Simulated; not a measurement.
Single-point calculation of C₂H₈Si

The run: single-point calculation of C₂H₈Si. Method and program: RKS wB97M-V/def2-TZVPP.

The geometry comes from this level: PBE0-D4/def2-TZVP.

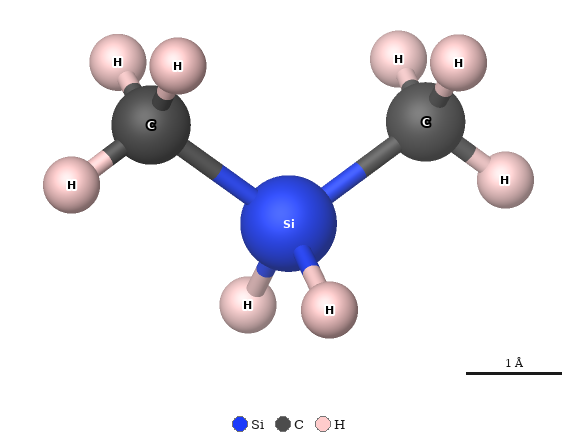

The input geometry (ball-and-stick view, seen at a tilt).

**The input**
```yaml
crystal:
  periodic: [false, false, false]
  atoms:
    - {symbol: Si, position_ang: [-0.671296, -0.471946, -0.797053]}
    - {symbol: C, position_ang: [0.716948, -1.505022, -0.083337]}
    - {symbol: H, position_ang: [-1.319183, -1.214560, -1.916314]}
    - {symbol: H, position_ang: [-1.711471, -0.246552, 0.247585]}
    - {symbol: C, position_ang: [-0.046074, 1.178057, -1.421949]}
    - {symbol: H, position_ang: [1.194017, -0.990773, 0.754765]}
    - {symbol: H, position_ang: [1.482521, -1.703224, -0.837713]}
    - {symbol: H, position_ang: [0.344557, -2.465926, 0.279084]}
    - {symbol: H, position_ang: [0.702083, 1.039374, -2.206477]}
    - {symbol: H, position_ang: [0.414683, 1.751451, -0.613619]}
    - {symbol: H, position_ang: [-0.861620, 1.775322, -1.836093]}
basis:
  gaussian: {orbitals: def2-TZVPP}
hamiltonian: {xc: {name: wB97M-V}}
```

Launched with:
```bash
dft run in.yaml --threads 8 --pin off --events-out ev --progress --plain --max-ram 19148MiB
```

**Output**
```
Functional definition: wB97M-V
  name "wB97M-V"
  cite "Mardirossian & Head-Gordon, J. Chem. Phys. 144, 214110 (2016) doi:10.1063/1.4952647"
  cite "Becke, J. Chem. Phys. 107, 8554 (1997) doi:10.1063/1.475007"
  cite "Vydrov & Van Voorhis, J. Chem. Phys. 133, 244103 (2010) doi:10.1063/1.3521275"
  # Of w^i u^j: cxij and so on, Table III.
  parameter omega = 0.3/bohr
  parameter cx = 0.15
  parameter cx01 = 1.007
  parameter cx10 = 0.259
  parameter css00 = 0.443
  parameter css04 = -1.437
  parameter css10 = -4.535
  parameter css20 = -3.390
  parameter css43 = 4.278
  parameter cos00 = 1.000
  parameter cos10 = 1.358
  parameter cos20 = 2.924
  parameter cos21 = -8.812
  parameter cos60 = -1.390
  parameter cos61 = 9.142
  parameter b = 6.0
  parameter c = 0.01
  gx(w, u) = 1 - cx + cx01*u + cx10*w
  gss(w, u) = css00 + css04*u^4 + css10*w + css20*w^2 + css43*w^4*u^3
  gos(w, u) = cos00 + cos10*w + (cos20 + cos21*u)*w^2 + (cos60 + cos61*u)*w^6
  exchange = spin_sum(e_x_unif_sr(omega)*gx(b97_w, b97_u_x)) + cx*exact_x_sr(omega) + exact_x_lr(omega)
  correlation = spin_sum(e_c_pw_mod_same_spin*gss(b97_w, b97_u_same))
      + integral(e_c_pw_mod_opposite_spin*gos(b97_w_opposite, b97_u_opposite)) + vv10(b, c)
1123 factors; their error is unknown
298 factors; integrals over basis functions are off by at most 9.6e-6 eV
mean field evaluation 1: about -10076.4508 eV, gradient 4.8e1 eV
mean field evaluation 2: about -10078.6282 eV, gradient 3.5e1 eV
mean field evaluation 4: about -10081.5070 eV, gradient 4.2e-1 eV
mean field evaluation 8: about -10081.5106 eV, gradient 1.1e-2 eV
mean field -10081.51063662 eV, -370.4886824024 hartree, gradient 1.1e-5 eV, S^2 0.000000; 0 other end points of the search recorded, 0 dependent functions left out
reference -10081.51068748 eV, -370.4886842714 hartree; 17, 17 occupied and 199, 199 virtual orbitals, 1123 factors
Total energy: -10081.51068748 eV, -370.4886842714 hartree
```

**Summary**

| quantity | value |
| --- | --- |
| outcome | converged |
| total energy | −10081.5107 eV |
| SCF solution under orbital rotations | stable |
| hardware | 8 threads of Intel Xeon @ 2.50GHz, 180 GiB of memory available, shared host |
| wall time | 4.8 s (CPU time 27 s) |
| peak memory | 0.66 GiB |
